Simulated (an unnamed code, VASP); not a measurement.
## Cross-check of YB6 between VASP and the unnamed code

One calculation is typed for both programs; each brings its own data sets and cutoff. How far apart do they land?

Program: the unnamed code. Level of theory: plane waves, with VASP 6.6.1 beside it; relaxation of cell and atoms at PBEsol. Results are calculated unless marked as measured.

The database entry behind the starting cell differs from later determinations by our own check (about 0.3 % long, ideal inner coordinate), so it need not match the best structure at ambient conditions.

## (1) Starting point

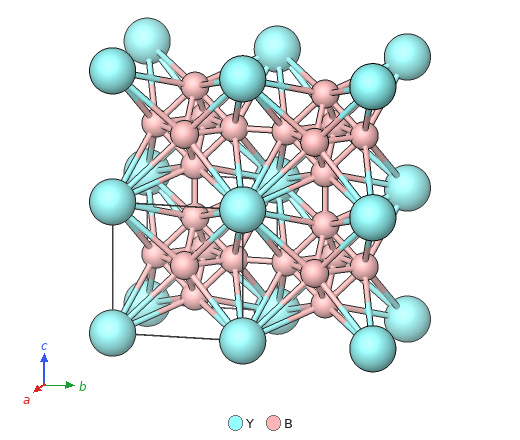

The cell as given, slightly off an axis (yttrium teal, boron pink). 1×2×2 cells are drawn. Some periodic images of atoms are drawn too.

## (2) VASP: relaxation of cell and atoms, PBEsol

The relaxed volume is the usual yardstick between codes: its relative difference is about their pressure difference at one cell divided by the bulk modulus.

Lines of VASP's logs that name or quote its potential files are left out.

Contents of INCAR:

```
SYSTEM = YB6
PREC = Accurate
ENCUT = 390
EDIFF = 1E-08
NELM = 120
ISMEAR = 1
SIGMA = 0.2
LREAL = .FALSE.
ALGO = Fast
GGA = PS
NBANDS = 21
LORBIT = 11
LWAVE = .FALSE.
LCHARG = .FALSE.
KPAR = 4
IBRION = 1
NSW = 30
ISIF = 3
EDIFFG = -0.002
POTIM = 0.4
```

Contents of POSCAR:

```
YB6
1.0
    4.0780616138      0.0000000000      0.0000000000
    0.0000000000      4.0780616138      0.0000000000
    0.0000000000      0.0000000000      4.0780616138
Y B
1 6
Direct
    0.0000000000      0.0000000000      0.0000000000
    0.5000000000      0.5000000000      0.8010064147
    0.5000000000      0.5000000000      0.1989935853
    0.5000000000      0.8010064147      0.5000000000
    0.8010064147      0.5000000000      0.5000000000
    0.5000000000      0.1989935853      0.5000000000
    0.1989935853      0.5000000000      0.5000000000
```

Contents of KPOINTS:

```
Automatic mesh
0
Gamma
8 8 8
0 0 0
```

Potentials, in the order of the species: Y_sv and B (PBE family, release 64).

The run is started by

```
$ mpirun -np 4 vasp_std
```

Numbers of over 12 decimals in the logs are rounded to 6 here.

The program printed:

```text
[banner, memory and clock lines left out]
running    4 mpi-ranks, on    1 nodes
 distrk:  each k-point on    1 cores,    4 groups
 distr:  one band on    1 cores,    1 groups

 POSCAR found type information on POSCAR Y B
 POSCAR found :  2 types and       7 ions
|                                                                             |
|               ----> ADVICE to this user running VASP <----                  |
|                                                                             |
|     You enforced a specific xc type in the INCAR file but a different       |
|     [... a line on the potential file left out ...]
|     I HOPE YOU KNOW WHAT YOU ARE DOING!                                     |
|                                                                             |

 LDA part: xc-table for (Slater+PW92), standard interpolation
 POSCAR, INCAR and KPOINTS ok, starting setup
 FFT: planning ... GRIDC
 FFT: planning ... GRID_SOFT
 FFT: planning ... GRID
 WAVECAR not read
 entering main loop
       N       E                     dE             d eps       ncg     rms          rms(c)
DAV:   1     0.669235511396E+02    0.66924E+02   -0.11823E+04  1470   0.103E+03
DAV:   2    -0.562308099473E+02   -0.12315E+03   -0.11858E+03  1908   0.229E+02
DAV:   3    -0.603054829538E+02   -0.40747E+01   -0.40480E+01  2228   0.368E+01
DAV:   4    -0.603715981734E+02   -0.66115E-01   -0.65918E-01  2003   0.404E+00
DAV:   5    -0.603732438423E+02   -0.16457E-02   -0.16454E-02  2066   0.550E-01    0.155E+01
RMM:   6    -0.526977304065E+02    0.76755E+01   -0.11084E+01  1508   0.128E+01    0.125E+01
RMM:   7    -0.518627838643E+02    0.83495E+00   -0.11541E+01  1635   0.120E+01    0.117E+01
RMM:   8    -0.518103528314E+02    0.52431E-01   -0.12003E+00  1634   0.557E+00    0.750E+00
RMM:   9    -0.518772269327E+02   -0.66874E-01   -0.60821E-01  1768   0.264E+00    0.870E-01
RMM:  10    -0.518424078777E+02    0.34819E-01   -0.16313E-01  1644   0.180E+00    0.290E-01
RMM:  11    -0.518489786585E+02   -0.65708E-02   -0.64097E-02  1873   0.874E-01    0.364E-01
RMM:  12    -0.518518572904E+02   -0.28786E-02   -0.21064E-02  1812   0.475E-01    0.114E+00
RMM:  13    -0.518530633135E+02   -0.12060E-02   -0.70918E-03  1845   0.303E-01    0.163E+00
RMM:  14    -0.518536771194E+02   -0.61381E-03   -0.24537E-03  1959   0.175E-01    0.200E+00
RMM:  15    -0.518544376898E+02   -0.76057E-03   -0.99848E-04  1930   0.119E-01    0.224E+00
RMM:  16    -0.518519405075E+02    0.24972E-02   -0.35043E-03  1779   0.315E-01    0.797E-01
RMM:  17    -0.518517703259E+02    0.17018E-03   -0.52098E-04  1769   0.134E-01    0.570E-01
RMM:  18    -0.518516868846E+02    0.83441E-04   -0.12715E-04  1872   0.617E-02    0.469E-01
RMM:  19    -0.518515317681E+02    0.15512E-03   -0.32793E-04  1710   0.133E-01    0.953E-02
RMM:  20    -0.518515265551E+02    0.52130E-05   -0.41847E-05  1785   0.366E-02    0.439E-02
RMM:  21    -0.518515247033E+02    0.18518E-05   -0.19212E-05  1808   0.198E-02    0.533E-03
RMM:  22    -0.518515253234E+02   -0.62016E-06   -0.53364E-06  1992   0.975E-03    0.673E-03
 num prob  num prob  num prob  num prob  num prob  num prob  num prob RMM:  23    -0.518515252716E+02    0.51843E-07   -0.13022E-06  1885   0.452E-03    0.426E-04
 num prob  num prob  num prob  num prob  num prob  num prob  num prob  num prob  num prob  num prob  num prob  num prob  num prob  num prob  num prob RMM:  24    -0.518515252676E+02    0.39777E-08   -0.31895E-07  1505   0.270E-03    0.217E-03
 num prob  num prob  num prob  num prob  num prob  num prob  num prob  num prob  num prob  num prob  num prob  num prob  num prob  num prob  num prob  num prob  num prob  num prob  num prob  num prob  num prob  num prob  num prob  num prob  num prob  num prob  num prob  num prob  num prob  num prob  num prob RMM:  25    -0.518515252951E+02   -0.27498E-07   -0.55958E-08  1313   0.186E-03    0.658E-04
 num prob  num prob  num prob  num prob  num prob  num prob  num prob  num prob  num prob  num prob  num prob  num prob  num prob  num prob  num prob  num prob  num prob  num prob  num prob  num prob  num prob  num prob  num prob  num prob  num prob  num prob RMM:  26    -0.518515253017E+02   -0.66429E-08    0.23688E-08  1208   0.166E-03
   1 F= -.51851525E+02 E0= -.51851702E+02  d E =-.518515E+02
[...]
2 F= -.51851280E+02 E0= -.51851416E+02  d E =0.245249E-03
[...]
WARNING in EDDRMM: call to ZHEGV failed, returncode =   6  3     10
[...]
3 F= -.51851662E+02 E0= -.51851826E+02  d E =-.382183E-03
 BRION: g(F)=  0.279E-05 g(S)=  0.188E-05 retain N=  2 mean eig= 0.55
 eig:   0.549  0.549
 bond charge predicted
       N       E                     dE             d eps       ncg     rms          rms(c)
DAV:   1    -0.518516646739E+02   -0.24445E-05   -0.42736E-05  2001   0.444E-02    0.789E-03
RMM:   2    -0.518516636787E+02    0.99516E-06   -0.24234E-06  1544   0.102E-02    0.381E-03
RMM:   3    -0.518516633706E+02    0.30810E-06   -0.16195E-06  1600   0.670E-03    0.348E-03
 num prob  num prob  num prob  num prob  num prob  num prob RMM:   4    -0.518516633498E+02    0.20799E-07   -0.23728E-07  1399   0.254E-03    0.264E-03
 num prob  num prob  num prob RMM:   5    -0.518516632387E+02    0.11113E-06   -0.12407E-07  1363   0.148E-03    0.510E-04
 num prob  num prob  num prob  num prob  num prob  num prob  num prob RMM:   6    -0.518516632447E+02   -0.59492E-08   -0.37466E-08  1130   0.111E-03
   4 F= -.51851663E+02 E0= -.51851826E+02  d E =-.100912E-05
 BRION: g(F)=  0.156E-08 g(S)=  0.178E-09 retain N=  2 mean eig= 0.17
 eig:   0.165  0.165
 reached required accuracy - stopping structural energy minimisation
```

OUTCAR, selected parts (step 2):

```text
ion  position               nearest neighbor table
   1  0.000  0.000  0.000-   2 3.00   3 3.00   4 3.00   5 3.00   6 3.00   7 3.00   4 3.00   5 3.00
                             6 3.00   7 3.00   2 3.00   3 3.00   5 3.00   7 3.00   5 3.00   7 3.00
   2  0.500  0.500  0.801-   3 1.62   4 1.74   5 1.74   6 1.74   7 1.74   1 3.00   1 3.00   1 3.00
                             1 3.00
   3  0.500  0.500  0.199-   2 1.62   4 1.74   5 1.74   6 1.74   7 1.74   1 3.00   1 3.00   1 3.00
                             1 3.00
   4  0.500  0.801  0.500-   6 1.62   3 1.74   5 1.74   2 1.74   7 1.74   1 3.00   1 3.00   1 3.00
                             1 3.00
   5  0.801  0.500  0.500-   7 1.62   3 1.74   4 1.74   6 1.74   2 1.74   1 3.00   1 3.00   1 3.00
                             1 3.00
   6  0.500  0.199  0.500-   4 1.62   3 1.74   2 1.74   5 1.74   7 1.74   1 3.00   1 3.00   1 3.00
                             1 3.00
   7  0.199  0.500  0.500-   5 1.62   3 1.74   4 1.74   2 1.74   6 1.74   1 3.00   1 3.00   1 3.00
                             1 3.00

  LATTYP: Found a simple cubic cell.
 ALAT       =     4.0780616138

 Subroutine GETGRP returns: Found 48 space group operations
 (whereof 48 operations were pure point group operations)

The static configuration has the point symmetry O_h .

 Found     35 irreducible k-points:

   k-points           NKPTS =     35   k-points in BZ     NKDIM =     35   number of bands    NBANDS=     21

   dimension x,y,z NGX =    28 NGY =   28 NGZ =   28
   dimension x,y,z NGXF=    56 NGYF=   56 NGZF=   56

   ENCUT  =  390.0 eV  28.66 Ry    5.35 a.u.   6.57  6.57  6.57*2*pi/ulx,y,z

   NELECT =      29.0000    total number of electrons

 k-points in reciprocal lattice and weights: Automatic mesh
   0.00000000  0.00000000  0.00000000       0.002
   0.12500000  0.00000000  0.00000000       0.012
   0.25000000  0.00000000  0.00000000       0.012
   0.37500000  0.00000000  0.00000000       0.012
   0.50000000  0.00000000  0.00000000       0.006
   0.12500000  0.12500000  0.00000000       0.023
   0.25000000  0.12500000  0.00000000       0.047
   0.37500000  0.12500000  0.00000000       0.047
   0.50000000  0.12500000  0.00000000       0.023
[...]
0.50000000  0.50000000  0.37500000       0.012
   0.50000000  0.50000000  0.50000000       0.002

 average (electrostatic) potential at core
       1 -35.4506       2 -26.1760       3 -26.1760       4 -26.1760       5 -26.1760
       6 -26.1760       7 -26.1760

 E-fermi :   6.5055

 k-point     1 :       0.0000    0.0000    0.0000
  band No.  band energies     occupation
    ...
     10      -0.5416      2.00000
     11      -0.5416      2.00000
     12       4.5441      2.00000
     13       4.5441      2.00000
     14       4.5441      2.00000
     15       7.5603     -0.00000
     16       7.5603     -0.00000
     17       7.6355     -0.00000
     18       7.6355     -0.00000
     19       7.6355     -0.00000
    ...

 k-point     2 :       0.1250    0.0000    0.0000
  band No.  band energies     occupation
    ...
     11       0.2880      2.00000
     12       4.1097      2.00000
     13       4.1097      2.00000
     14       4.6203      2.00000
     15       6.2049      2.05503
     16       7.7057     -0.00000
     17       8.1792     -0.00000
     18       8.1792     -0.00000
     19       9.0879     -0.00000
     20       9.3560     -0.00000
    ...

 k-point     3 :       0.2500    0.0000    0.0000
  band No.  band energies     occupation
    ...
     11       1.5953      2.00000
     12       3.3714      2.00000
     13       3.3714      2.00000
     14       4.8270      2.00000
     15       5.0277      2.00000
     16       8.0964     -0.00000
     17       8.3001     -0.00000
     18       8.3001     -0.00000
     19       8.8512     -0.00000
     20       9.8371     -0.00000
    ...

  Total       -0.0001039     -0.0001039     -0.0001039      0.0000000      0.0000000      0.0000000
  in kB       -0.0024553     -0.0024553     -0.0024553      0.0000000      0.0000000      0.0000000
  external PRESSURE =      -0.0024553 kB  Pullay stress =       0.0000000 kB

  energy-cutoff  :      390.00
  volume of cell :       67.77
      direct lattice vectors                 reciprocal lattice vectors
     4.076981337  0.000000000 -0.000000000     0.245279514  0.000000000  0.000000000
    -0.000000000  4.076981337  0.000000000    -0.000000000  0.245279514  0.000000000
    -0.000000000 -0.000000000  4.076981337     0.000000000 -0.000000000  0.245279514

 POSITION                                       TOTAL-FORCE (eV/Angst)
 -----------------------------------------------------------------------------------
     -0.00000     -0.00000      0.00000         0.000000      0.000000      0.000000
      2.03849      2.03849      3.26644        -0.000000     -0.000000      0.000082
      2.03849      2.03849      0.81054         0.000000      0.000000     -0.000082
      2.03849      3.26644      2.03849        -0.000000      0.000082      0.000000
      3.26644      2.03849      2.03849         0.000082      0.000000     -0.000000
      2.03849      0.81054      2.03849         0.000000     -0.000082     -0.000000
      0.81054      2.03849      2.03849        -0.000082     -0.000000      0.000000
 -----------------------------------------------------------------------------------
    total drift:                               -0.000000     -0.000000     -0.000000

  FREE ENERGIE OF THE ION-ELECTRON SYSTEM (eV)
  ---------------------------------------------------
  free  energy   TOTEN  =       -51.8516632447 eV

  energy  without entropy=      -51.8521521241  energy(sigma->0) =      -51.85182620

 reached required accuracy - stopping structural energy minimisation

 total charge
# of ion       s       p       d       f       tot
--------------------------------------------------
    1        2.103   6.181   0.907   0.058   9.249
    2        0.703   1.408   0.000   0.000   2.111
    3        0.703   1.408   0.000   0.000   2.111
    4        0.703   1.408   0.000   0.000   2.111
    5        0.703   1.408   0.000   0.000   2.111
    6        0.703   1.408   0.000   0.000   2.111
    7        0.703   1.408   0.000   0.000   2.111
--------------------------------------------------
tot          6.323  14.629   0.907   0.058  21.917

[... 3 further parts left out ...]
```

CONTCAR:

```
YB6
   1.00000000000000
     4.0769813372227341    0.0000000000000000   -0.0000000000000000
    -0.0000000000000000    4.0769813372227341    0.0000000000000000
    -0.0000000000000000   -0.0000000000000000    4.0769813372227341
  Y               B
     1     6
Direct
    -0.0000000000000000   -0.0000000000000000    0.0000000000000000
     0.5000000000000000    0.5000000000000000    0.8011900174734982
     0.5000000000000000    0.5000000000000000    0.1988099825265019
     0.5000000000000000    0.8011900174734982    0.5000000000000000
     0.8011900174734982    0.5000000000000000    0.5000000000000000
     0.5000000000000000    0.1988099825265019    0.5000000000000000
     0.1988099825265019    0.5000000000000000    0.5000000000000000
```

(Part 1 of 2 ends here.)

[Lines on the potential files, build, host, timing and source positions are cut from VASP's logs without a mark.]

[Logs are printed without paths, hosts, clocks, repeated set-up lines and the standing remarks that a program may print on its own settings, such as how far it seeks lower states.]

[Hosts, paths, dates, database ids (printed as entryN), source tags and the programs' standing remarks are cut or masked in the printed files.]
